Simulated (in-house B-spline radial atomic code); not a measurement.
**Po⁵⁶⁺: excited configurations**

Wanted: excitation energies of Po⁵⁶⁺ as differences of total energies (ΔSCF).

The numbers are computed with in-house B-spline radial atomic code version 1 (Dirac-Hartree-Fock, average of configuration, Fermi nucleus, basis-set limit), except any that are marked as measured or tabulated.

### 1 The atom as given

| Quantity | Value |
| --- | --- |
| element | polonium (Z = 84) |
| charge | +56 |
| electrons | 28 |
| configuration | [Ar] 3d10 |
| Hamiltonian | Dirac-Coulomb |
| nucleus | Fermi, rms radius 5.563 fm |

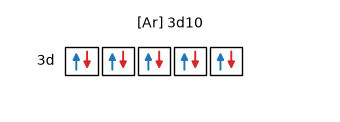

Outer shells as boxes.

The run's settings:

```ini
Z = 84
electrons = 28.0
configuration = [Ar] 3d10
hamiltonian = dirac
method = hf
spin_polarised = False
nucleus = fermi
rms_radius = 5.5628
mass_number = 209
atomic_mass = 208.982430361
speed_of_light = 137.035999084
```

From the earlier run of the reference: total energy -19693.308305 hartree. Levels, eight at most:

```csv
orbital,occupation,energy (eV),<r> (bohr)
2s1/2,2,-20305.1,0.06448
2p1/2,2,-19631.4,0.05284
2p3/2,4,-17157.1,0.06190
3s1/2,2,-7263.67,0.1645
3p1/2,2,-6968.97,0.1551
3p3/2,4,-6378.69,0.1701
3d3/2,4,-5919.91,0.1472
3d5/2,6,-5794.45,0.1517
```

### 2 Configuration [Ne] 3s2 3p5 3d10 6s1

Settings: those of step 1 with these lines changed.

```diff
@@ -2,3 +2,3 @@
 electrons = 28.0
-configuration = [Ar] 3d10
+configuration = [Ne] 3s2 3p5 3d10 6s1
 hamiltonian = dirac
```

Results of the run (chosen fields of its result record, rounded):

```text
{
  "status": "converged",
  "iterations": 8,
  "energy [hartree]": {"total": -19505.4798976, "kinetic": 23216.1751014, "nuclear": -45582.3126099, "coulomb": 3126.77268642, "exact_exchange": -266.115075539},
  "breit [hartree]": {"gaunt": 27.66495, "retardation": -2.79886, "frequency_dependence": -0.599566},
  "qed [hartree]": {"self_energy": 22.88242, "uehling": -5.03044, "wichmann_kroll": 0.2391418},
  "total_with_corrections [hartree]": -19463.0896869,
  "orbitals [hartree, bohr; first row names the columns]": [
    ["name", "occ", "eps", "<r>"],
    ["1s1/2", 2.0, -3572.5743, 0.015534],
    ["2s1/2", 2.0, -751.07777, 0.064438],
    ["2p1/2", 2.0, -726.44477, 0.052836],
    ["2p3/2", 4.0, -635.36748, 0.061902],
    ["3s1/2", 2.0, -270.0616, 0.16397],
    ["3p1/2", 1.6667, -259.6911, 0.15446],
    ["3p3/2", 3.3333, -237.84214, 0.16926],
    ["3d3/2", 4.0, -221.16165, 0.14637],
    ["3d5/2", 6.0, -216.51018, 0.15091],
    ["6s1/2", 1.0, -53.702122, 0.7966]
  ],
  "sum_r [bohr^k]": {"-1": 542.7171, "1": 3.950324, "2": 1.22235},
  "energy_minus_base [hartree]": 187.828408,
  "energy_minus_base_with_corrections [hartree]": 187.452322
}
```

It took 0.45 s on 1 thread, shared host.

energy_minus_base is the energy less that of the reference run.

### 3 Run with [Ne] 3s2 3p5 3d10 4f1

Settings: those of step 2 with these lines changed.

```diff
@@ -2,3 +2,3 @@
 electrons = 28.0
-configuration = [Ne] 3s2 3p5 3d10 6s1
+configuration = [Ne] 3s2 3p5 3d10 4f1
 hamiltonian = dirac
```

Results of the run:

```text
{
  "status": "converged",
  "iterations": 8,
  "energy [hartree]": {"total": -19557.2595867, "kinetic": 23261.1672674, "nuclear": -45733.2852082, "coulomb": 3181.92182479, "exact_exchange": -267.06347062},
  "breit [hartree]": {"gaunt": 27.66733, "retardation": -2.803941, "frequency_dependence": -0.5998284},
  "qed [hartree]": {"self_energy": 22.8504, "uehling": -5.023698, "wichmann_kroll": 0.2388349},
  "total_with_corrections [hartree]": -19514.8980144,
  "orbitals [hartree, bohr; first row names the columns]": [
    ["name", "occ", "eps", "<r>"],
    ["1s1/2", 2.0, -3570.6313, 0.015534],
    ["2s1/2", 2.0, -749.00496, 0.064436],
    ["2p1/2", 2.0, -724.40643, 0.052832],
    ["2p3/2", 4.0, -633.31174, 0.061898],
    ["3s1/2", 2.0, -268.05419, 0.16411],
    ["3p1/2", 1.6667, -257.6865, 0.1546],
    ["3p3/2", 3.3333, -235.87817, 0.16945],
    ["3d3/2", 4.0, -219.15965, 0.14655],
    ["3d5/2", 6.0, -214.5156, 0.1511],
    ["4f5/2", 0.42857, -105.7637, 0.29401],
    ["4f7/2", 0.57143, -105.28526, 0.29641]
  ],
  "sum_r [bohr^k]": {"-1": 544.5143, "1": 3.452082, "2": 0.6120684},
  "energy_minus_base [hartree]": 136.048718,
  "energy_minus_base_with_corrections [hartree]": 135.643994
}
```

It took 0.57 s on 1 thread, shared host.

### 4 Configuration [Ar] 3d9 6f1

Settings: those of step 3 with these lines changed.

```diff
@@ -2,3 +2,3 @@
 electrons = 28.0
-configuration = [Ne] 3s2 3p5 3d10 4f1
+configuration = [Ar] 3d9 6f1
 hamiltonian = dirac
```

Results of the run:

```text
{
  "status": "converged",
  "iterations": 8,
  "energy [hartree]": {"total": -19525.1472551, "kinetic": 23255.9187231, "nuclear": -45634.2690174, "coulomb": 3120.30091489, "exact_exchange": -267.097875659},
  "breit [hartree]": {"gaunt": 27.86109, "retardation": -2.828161, "frequency_dependence": -0.6164823},
  "qed [hartree]": {"self_energy": 22.89602, "uehling": -5.027314, "wichmann_kroll": 0.2390534},
  "total_with_corrections [hartree]": -19482.5904274,
  "orbitals [hartree, bohr; first row names the columns]": [
    ["name", "occ", "eps", "<r>"],
    ["1s1/2", 2.0, -3572.1693, 0.015536],
    ["2s1/2", 2.0, -751.43241, 0.064446],
    ["2p1/2", 2.0, -726.75716, 0.052801],
    ["2p3/2", 4.0, -635.7404, 0.061846],
    ["3s1/2", 2.0, -270.567, 0.16387],
    ["3p1/2", 2.0, -259.82385, 0.15444],
    ["3p3/2", 4.0, -237.91944, 0.16925],
    ["3d3/2", 3.6, -221.61792, 0.14623],
    ["3d5/2", 5.4, -216.9447, 0.15076],
    ["6f5/2", 0.42857, -46.56972, 0.81053],
    ["6f7/2", 0.57143, -46.412007, 0.81393]
  ],
  "sum_r [bohr^k]": {"-1": 543.3356, "1": 3.979538, "2": 1.267771},
  "energy_minus_base [hartree]": 168.16105,
  "energy_minus_base_with_corrections [hartree]": 167.951581
}
```

It took 0.67 s on 1 thread, shared host.

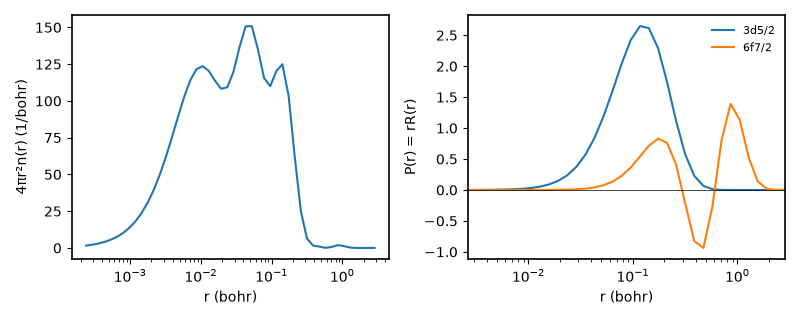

Radial density (left) and the radial functions of 3d5/2, 6f7/2 (right).

Clear maxima of the radial density (full grid of the record): 0.011, 0.052, 0.14, 0.86 bohr.

X-ray form factor of the spherical density:

```csv
sinθ/λ (1/Å),f (electrons)
0,28.000
0.1,27.908
0.2,27.646
0.3,27.252
0.4,26.776
0.6,25.744
0.8,24.703
1,23.579
1.4,20.805
1.8,17.739
2.5,12.910
4,6.925
6,4.633
```

### 5 Run with [Ne] 3s2 3p5 3d10 6p1

Settings: those of step 4 with these lines changed.

```diff
@@ -2,3 +2,3 @@
 electrons = 28.0
-configuration = [Ar] 3d9 6f1
+configuration = [Ne] 3s2 3p5 3d10 6p1
 hamiltonian = dirac
```

Results of the run:

```text
{
  "status": "converged",
  "iterations": 8,
  "energy [hartree]": {"total": -19502.9234126, "kinetic": 23209.856503, "nuclear": -45572.8802238, "coulomb": 3126.18308285, "exact_exchange": -266.082774687},
  "breit [hartree]": {"gaunt": 27.67468, "retardation": -2.801775, "frequency_dependence": -0.6016016},
  "qed [hartree]": {"self_energy": 22.85614, "uehling": -5.024189, "wichmann_kroll": 0.2388627},
  "total_with_corrections [hartree]": -19460.5487756,
  "orbitals [hartree, bohr; first row names the columns]": [
    ["name", "occ", "eps", "<r>"],
    ["1s1/2", 2.0, -3572.5797, 0.015534],
    ["2s1/2", 2.0, -751.08153, 0.06444],
    ["2p1/2", 2.0, -726.46185, 0.052836],
    ["2p3/2", 4.0, -635.38594, 0.061902],
    ["3s1/2", 2.0, -270.07405, 0.16398],
    ["3p1/2", 1.6667, -259.71959, 0.15446],
    ["3p3/2", 3.3333, -237.87098, 0.16926],
    ["3d3/2", 4.0, -221.18775, 0.14638],
    ["3d5/2", 6.0, -216.53651, 0.15091],
    ["6p1/2", 0.33333, -52.465613, 0.79835],
    ["6p3/2", 0.66667, -50.485701, 0.83037]
  ],
  "sum_r [bohr^k]": {"-1": 542.6047, "1": 3.97346, "2": 1.266753},
  "energy_minus_base [hartree]": 190.384893,
  "energy_minus_base_with_corrections [hartree]": 189.993233
}
```

Wall time 0.49 s (1 thread, shared host).

### 6 Configuration [Ar] 3d9 7d1

Settings: those of step 5 with these lines changed.

```diff
@@ -2,3 +2,3 @@
 electrons = 28.0
-configuration = [Ne] 3s2 3p5 3d10 6p1
+configuration = [Ar] 3d9 7d1
 hamiltonian = dirac
```

Results of the run:

```text
{
  "status": "converged",
  "iterations": 8,
  "energy [hartree]": {"total": -19513.895307, "kinetic": 23244.9234792, "nuclear": -45600.2863756, "coulomb": 3108.45653092, "exact_exchange": -266.988941495},
  "breit [hartree]": {"gaunt": 27.86685, "retardation": -2.828903, "frequency_dependence": -0.6165669},
  "qed [hartree]": {"self_energy": 22.8964, "uehling": -5.0273, "wichmann_kroll": 0.2390528},
  "total_with_corrections [hartree]": -19471.3331872,
  "orbitals [hartree, bohr; first row names the columns]": [
    ["name", "occ", "eps", "<r>"],
    ["1s1/2", 2.0, -3572.574, 0.015536],
    ["2s1/2", 2.0, -751.86368, 0.064447],
    ["2p1/2", 2.0, -727.1816, 0.052803],
    ["2p3/2", 4.0, -636.17044, 0.061848],
    ["3s1/2", 2.0, -271.00839, 0.16386],
    ["3p1/2", 2.0, -260.26551, 0.15442],
    ["3p3/2", 4.0, -238.3573, 0.16923],
    ["3d3/2", 3.6, -222.05997, 0.14621],
    ["3d5/2", 5.4, -217.38649, 0.15074],
    ["7d3/2", 0.4, -35.392952, 1.1554],
    ["7d5/2", 0.6, -35.117107, 1.165]
  ],
  "sum_r [bohr^k]": {"-1": 542.931, "1": 4.327983, "2": 2.033922},
  "energy_minus_base [hartree]": 179.412998,
  "energy_minus_base_with_corrections [hartree]": 179.208821
}
```

Wall time 0.51 s (1 thread, shared host).

### 7 Energies above the reference

| net move | configuration | energy above the reference (eV) | with Breit, QED, recoil (eV) | largest <r> (bohr) |
| --- | --- | --- | --- | --- |
| 3p → 4f | [Ne] 3s2 3p5 3d10 4f1 | 3702.07 | 3691.06 | 0.296 |
| 3d → 6f | [Ar] 3d9 6f1 | 4575.90 | 4570.20 | 0.814 |
| 3d → 7d | [Ar] 3d9 7d1 | 4882.08 | 4876.52 | 1.16 |
| 3p → 6s | [Ne] 3s2 3p5 3d10 6s1 | 5111.07 | 5100.84 | 0.797 |
| 3p → 6p | [Ne] 3s2 3p5 3d10 6p1 | 5180.64 | 5169.98 | 0.830 |

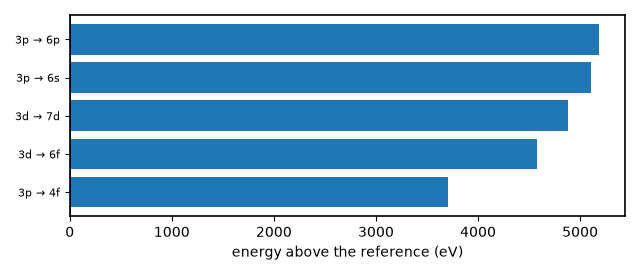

The configurations in order of energy, labelled by the net move of electrons.

Quantum defects of the promoted electron, δ = n − ζ/√(−2ε) with ζ = 57 and ε its orbital energy in hartree:

| promotion | δ |
| --- | --- |
| 3p → 4f | 0.076 |
| 3d → 6f | 0.088 |
| 3d → 7d | 0.209 |
| 3p → 6s | 0.500 |
| 3p → 6p | 0.364 |

**Reading.** The energies run from 3702.07 eV (3p → 4f) to 5180.64 eV (3p → 6p). Of those tabulated, the defect is largest for 6s (0.50) and least for 4f (0.08). Two partly filled shells share a symmetry and can mix in the average, which may lower the energy, for: 3d → 7d; 3p → 6p. These are averages over configurations, without correlation, not spectroscopic levels.
